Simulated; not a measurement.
## C2H2FGaS: molecular dynamics (part 1 of 2)

System: C2H2FGaS, SMILES C#C[S][GaH][F].
Method: RKS revPBE-d3bjatm/def2-SVP.

The geometry comes from this level: PBE0-D4/def2-TZVP. Figures and captions count atoms from 1; the log counts them from 0 in places.

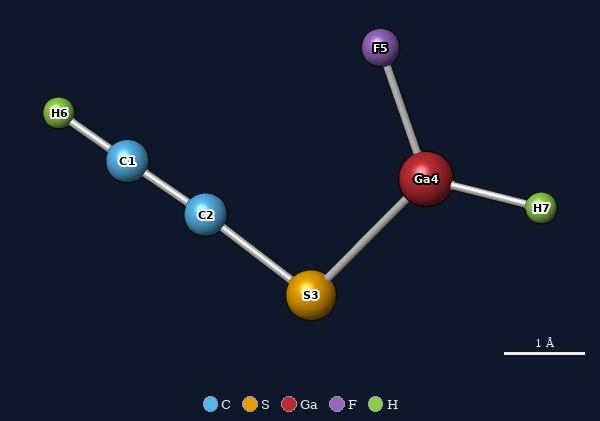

**Figure 1.** The starting structure (ball-and-stick view, seen at a tilt; atoms are numbered from 1 in the order of the input). Sticks mark near contacts.

Input file:
```yaml
crystal:
  periodic: [false, false, false]
  atoms:
    - {symbol: C, position_ang: [-0.061374, 0.419249, 2.154505]}
    - {symbol: C, position_ang: [0.368654, -0.222835, 1.232354]}
    - {symbol: S, position_ang: [1.019953, -1.167956, 0.005144]}
    - {symbol: Ga, position_ang: [0.002770, -0.285715, -1.744547]}
    - {symbol: F, position_ang: [-1.095597, 1.027532, -1.408511]}
    - {symbol: H, position_ang: [-0.448851, 0.993994, 2.961933]}
    - {symbol: H, position_ang: [0.214434, -0.764279, -3.200887]}
basis:
  gaussian: {orbitals: def2-SVP}
hamiltonian: {xc: {name: revPBE}, dispersion: d3bjatm}
md: {timestep: 2 fs, n_steps: 20, ensemble: nve, temperature: 700, initial_velocities: maxwell_boltzmann, seed: 167}
```

Machine: 4 threads of Arm Neoverse V1, 23 GiB of memory available, shared host.

Run as:
```bash
dft run in.yaml --threads 4 --pin off --events-out ev --progress --plain --max-ram 10444MiB
```

The program's output:
```
Functional definition: revPBE
  name "revPBE"
  cite "Zhang & Yang, Phys. Rev. Lett. 80, 890 (1998) doi:10.1103/PhysRevLett.80.890"
  cite "Perdew, Burke & Ernzerhof, Phys. Rev. Lett. 77, 3865 (1996) doi:10.1103/PhysRevLett.77.3865"
  parameter kappa = 1.245
  parameter beta = 0.06672455060314922
  exchange = pbe_x(kappa = kappa, mu = beta*pi^2/3)
  correlation = pbe_c(beta = beta)
1140 factors; their error is unknown
mean field evaluation 1: about -68004.4713 eV, gradient 7.0e1 eV
mean field evaluation 2: about -67863.9098 eV, gradient 2.0e2 eV
mean field evaluation 4: about -68013.8671 eV, gradient 2.5e1 eV
mean field evaluation 8: about -68015.4209 eV, gradient 3.6e-1 eV
mean field evaluation 16: about -68015.3598 eV, gradient 6.6e-5 eV
mean field -68015.35978464 eV, -2499.5183696190 hartree, gradient 1.8e-5 eV, S^2 0.000000; 0 other end points of the search recorded, 0 dependent functions left out
the calculation of the forces begins
reference -68015.35983213 eV, -2499.5183713642 hartree; 35, 35 occupied and 67, 67 virtual orbitals, 1140 factors
md step     0: t =     0.00 fs  T =   700.0 K  F+E_penalty+E_count = -68015.72641405 eV  E_kin = 0.452410 eV  conserved = -68015.27400405 eV  (28 SCF iters)
these checks for a lower state are left out or cut short: starts, cluster_reference, orbital_swaps, neighbouring_geometries, increment
1140 factors; their error is unknown
mean field -68015.18454232 eV, -2499.5119295823 hartree, gradient 1.4e-5 eV, S^2 0.000000; 0 other end points of the search recorded, 0 dependent functions left out
[... from here on the field's lines of each further geometry are left out, up to the last ...]
md step     1: t =     2.00 fs  T =   497.5 K  F+E_penalty+E_count = -68015.55017282 eV  E_kin = 0.321514 eV  conserved = -68015.22865833 eV  (29 SCF iters, 5 dispersion substeps)
md step     2: t =     4.00 fs  T =   270.4 K  F+E_penalty+E_count = -68015.41174192 eV  E_kin = 0.174741 eV  conserved = -68015.23700140 eV  (30 SCF iters, 5 dispersion substeps)
md step     3: t =     6.00 fs  T =   143.0 K  F+E_penalty+E_count = -68015.31414268 eV  E_kin = 0.092404 eV  conserved = -68015.22173885 eV  (30 SCF iters, 5 dispersion substeps)
md step     4: t =     8.00 fs  T =   303.4 K  F+E_penalty+E_count = -68015.42957832 eV  E_kin = 0.196114 eV  conserved = -68015.23346390 eV  (30 SCF iters, 5 dispersion substeps)
md step     5: t =    10.00 fs  T =   540.2 K  F+E_penalty+E_count = -68015.59859630 eV  E_kin = 0.349132 eV  conserved = -68015.24946471 eV  (30 SCF iters, 5 dispersion substeps)
md step     6: t =    12.00 fs  T =   491.0 K  F+E_penalty+E_count = -68015.58615505 eV  E_kin = 0.317326 eV  conserved = -68015.26882904 eV  (29 SCF iters, 5 dispersion substeps)
md step     7: t =    14.00 fs  T =   173.7 K  F+E_penalty+E_count = -68015.31583605 eV  E_kin = 0.112290 eV  conserved = -68015.20354635 eV  (29 SCF iters, 5 dispersion substeps)
md step     8: t =    16.00 fs  T =   396.2 K  F+E_penalty+E_count = -68015.50670858 eV  E_kin = 0.256096 eV  conserved = -68015.25061254 eV  (29 SCF iters, 5 dispersion substeps)
md step     9: t =    18.00 fs  T =   635.6 K  F+E_penalty+E_count = -68015.67747767 eV  E_kin = 0.410762 eV  conserved = -68015.26671569 eV  (30 SCF iters, 5 dispersion substeps)
md step    10: t =    20.00 fs  T =   417.1 K  F+E_penalty+E_count = -68015.49796553 eV  E_kin = 0.269590 eV  conserved = -68015.22837596 eV  (29 SCF iters, 5 dispersion substeps)
md step    11: t =    22.00 fs  T =   221.0 K  F+E_penalty+E_count = -68015.37741894 eV  E_kin = 0.142856 eV  conserved = -68015.23456289 eV  (31 SCF iters, 5 dispersion substeps)
md step    12: t =    24.00 fs  T =   165.4 K  F+E_penalty+E_count = -68015.32617790 eV  E_kin = 0.106913 eV  conserved = -68015.21926442 eV  (30 SCF iters, 5 dispersion substeps)
md step    13: t =    26.00 fs  T =   428.2 K  F+E_penalty+E_count = -68015.51488323 eV  E_kin = 0.276727 eV  conserved = -68015.23815629 eV  (30 SCF iters, 5 dispersion substeps)
md step    14: t =    28.00 fs  T =   629.9 K  F+E_penalty+E_count = -68015.67062104 eV  E_kin = 0.407134 eV  conserved = -68015.26348727 eV  (31 SCF iters, 5 dispersion substeps)
md step    15: t =    30.00 fs  T =   374.1 K  F+E_penalty+E_count = -68015.49231734 eV  E_kin = 0.241773 eV  conserved = -68015.25054459 eV  (31 SCF iters, 5 dispersion substeps)
md step    16: t =    32.00 fs  T =   167.0 K  F+E_penalty+E_count = -68015.31159197 eV  E_kin = 0.107901 eV  conserved = -68015.20369059 eV  (30 SCF iters, 5 dispersion substeps)
md step    17: t =    34.00 fs  T =   525.5 K  F+E_penalty+E_count = -68015.59964405 eV  E_kin = 0.339602 eV  conserved = -68015.26004210 eV  (32 SCF iters, 5 dispersion substeps)
md step    18: t =    36.00 fs  T =   644.2 K  F+E_penalty+E_count = -68015.67610654 eV  E_kin = 0.416358 eV  conserved = -68015.25974823 eV  (30 SCF iters, 5 dispersion substeps)
md step    19: t =    38.00 fs  T =   351.3 K  F+E_penalty+E_count = -68015.44860277 eV  E_kin = 0.227037 eV  conserved = -68015.22156591 eV  (30 SCF iters, 5 dispersion substeps)
the calculation of the forces begins
reference -68015.00478456 eV, -2499.5053236065 hartree; 35, 35 occupied and 67, 67 virtual orbitals, 1140 factors
1140 factors; their error is unknown
mean field evaluation 192: about -68015.0047 eV, gradient 2.8e-3 eV
mean field -68015.00473668 eV, -2499.5053218470 hartree, gradient 7.4e-6 eV, S^2 0.000000; 1 other end points of the search recorded, 0 dependent functions left out
the calculation of the forces begins
reference -68015.00478456 eV, -2499.5053236065 hartree; 35, 35 occupied and 67, 67 virtual orbitals, 1140 factors
md step    20: t =    40.00 fs  T =   207.6 K  F+E_penalty+E_count = -68015.36431187 eV  E_kin = 0.134184 eV  conserved = -68015.23012808 eV  (30 SCF iters, 5 dispersion substeps)
```

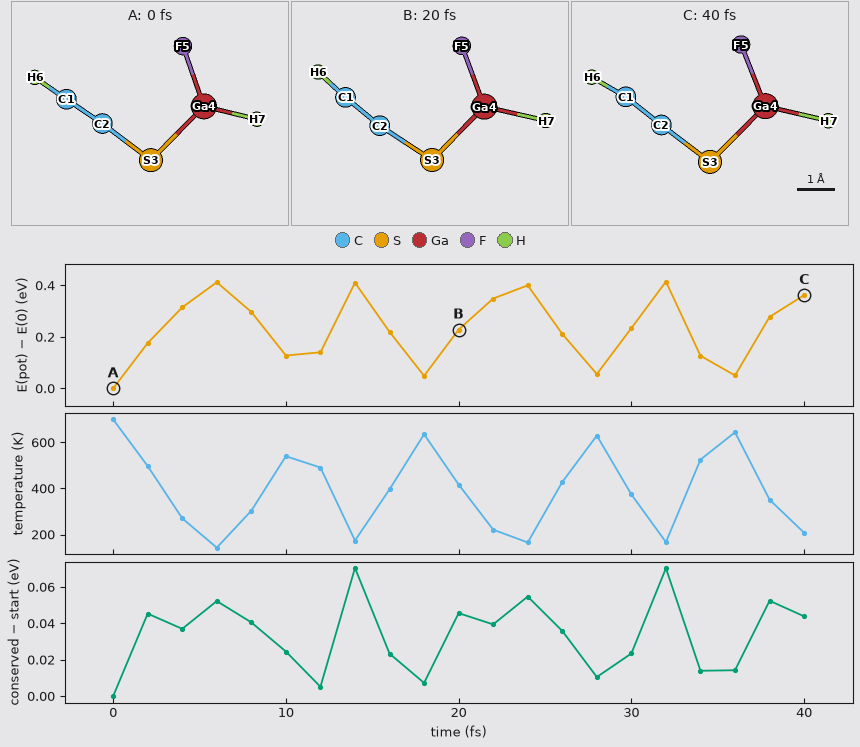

**Figure 2.** Frames of the molecular dynamics (ball-and-stick, seen at a tilt) above the curves, on which the letters mark them. The trajectory kept here has 21 frames over 40 fs. The temperature starts at 700 K, ranges from 143 to 700 K and averages 376 K over the second half. The potential energy ends 0.362 eV above its first value. The conserved quantity stays within 0.07 eV. After an unweighted best fit of the last frame on the first, the root-mean-square displacement is 0.13 Å, and H7 has moved furthest (0.30 Å).

```
Total energy: -68015.36435975 eV, -2499.5185377511 hartree
Atom 0 at    -0.114123     0.463665     2.169812 Å, force     1.170634    -1.258658    -1.384424 eV/Å
Atom 1 at     0.410826    -0.227955     1.260260 Å, force    -1.291504     1.527269     1.955403 eV/Å
Atom 2 at     1.045341    -1.206173     0.049960 Å, force     0.007212    -0.045268    -0.637089 eV/Å
Atom 3 at     0.002333    -0.283202    -1.784203 Å, force    -0.134535    -0.204143    -1.281425 eV/Å
Atom 4 at    -1.131716     1.060401    -1.353675 Å, force     0.541004    -0.630423    -0.332501 eV/Å
Atom 5 at    -0.424515     1.045887     3.035236 Å, force    -0.035921    -0.082607    -0.270449 eV/Å
Atom 6 at     0.219634    -0.862248    -3.505021 Å, force    -0.256891     0.693830     1.950486 eV/Å
Dipole moment:     0.123522    -0.139465    -0.177398 e Å
```

Trajectory as extended XYZ (Å, eV, eV/Å), 21 frames, from step=0 to step=20:
```
7
Properties=species:S:1:pos:R:3:forces:R:3 step=0 time_fs=0.0 energy=-68015.72641 temperature=700.0
C    -0.0614    0.4192    2.1545   -0.7088   1.0597   1.5286
C     0.3687   -0.2228    1.2324    0.7153  -1.0611  -1.4907
S     1.0200   -1.1680    0.0051    0.4523  -0.5330  -0.0910
Ga    0.0028   -0.2857   -1.7445    0.2054  -0.2911  -0.3442
F    -1.0956    1.0275   -1.4085   -0.4751   0.5681   0.1461
H    -0.4489    0.9940    2.9619   -0.2344   0.3489   0.4954
H     0.2144   -0.7643   -3.2009    0.0453  -0.0915  -0.2443
7
Properties=species:S:1:pos:R:3:forces:R:3 step=1 time_fs=2.0 energy=-68015.55017 temperature=497.5
C    -0.0624    0.4197    2.1537   -0.0910   0.1570   0.2449
C     0.3784   -0.2259    1.2379    0.6171  -0.9385  -1.3820
S     1.0140   -1.1642    0.0027    0.6306  -0.6972  -0.0489
Ga    0.0025   -0.2832   -1.7419    0.5704  -1.0843  -2.0495
F    -1.0889    1.0176   -1.4069   -0.7347   0.8885   0.1794
H    -0.4716    0.9845    2.9121   -0.8340   1.2043   1.6829
H     0.2127   -0.8319   -3.3412   -0.1584   0.4702   1.3732
7
Properties=species:S:1:pos:R:3:forces:R:3 step=2 time_fs=4.0 energy=-68015.41174 temperature=270.4
C    -0.0638    0.4206    2.1537   -0.7647   1.0233   1.3221
C     0.3901   -0.2319    1.2391    0.2108  -0.3751  -0.6458
S     1.0088   -1.1614    0.0001    0.8385  -0.9227  -0.1299
Ga    0.0026   -0.2812   -1.7405    0.7456  -1.4892  -2.6775
F    -1.0837    1.0095   -1.4049   -0.9494   1.1520   0.2160
H    -0.5263    1.0212    2.9267    0.1175  -0.0708   0.0135
H     0.2048   -0.8815   -3.4289   -0.1982   0.6824   1.9017
7
Properties=species:S:1:pos:R:3:forces:R:3 step=3 time_fs=6.0 energy=-68015.31414 temperature=143.0
C    -0.0676    0.4248    2.1580   -0.8446   1.0046   1.1498
C     0.4025   -0.2391    1.2382   -0.5312   0.6499   0.7314
S     1.0047   -1.1596   -0.0025    1.0235  -1.1359  -0.2602
Ga    0.0031   -0.2801   -1.7405    0.8038  -1.6626  -2.8271
F    -1.0805    1.0038   -1.4024   -1.0833   1.3203   0.2480
H    -0.5764    1.0551    2.9418    0.8095  -0.9093  -1.0056
H     0.1894   -0.9049   -3.4437   -0.1776   0.7331   1.9637
7
Properties=species:S:1:pos:R:3:forces:R:3 step=4 time_fs=8.0 energy=-68015.42958 temperature=303.4
C    -0.0741    0.4323    2.1660    0.0850  -0.2719  -0.5886
C     0.4132   -0.2443    1.2396   -1.2635   1.6366   2.0467
S     1.0017   -1.1592   -0.0055    1.1109  -1.2220  -0.2954
Ga    0.0041   -0.2799   -1.7420    0.7494  -1.6279  -2.6210
F    -1.0794    1.0007   -1.3995   -1.1133   1.3702   0.2683
H    -0.5956    1.0542    2.9183    0.5525  -0.5500  -0.5164
H     0.1671   -0.9001   -3.3829   -0.1210   0.6651   1.7063
```

Run time: the run behind this (7 atoms in its input) needed 20 s of wall time on 4 threads of Arm Neoverse V1. The machine was shared, and the program was a development build.
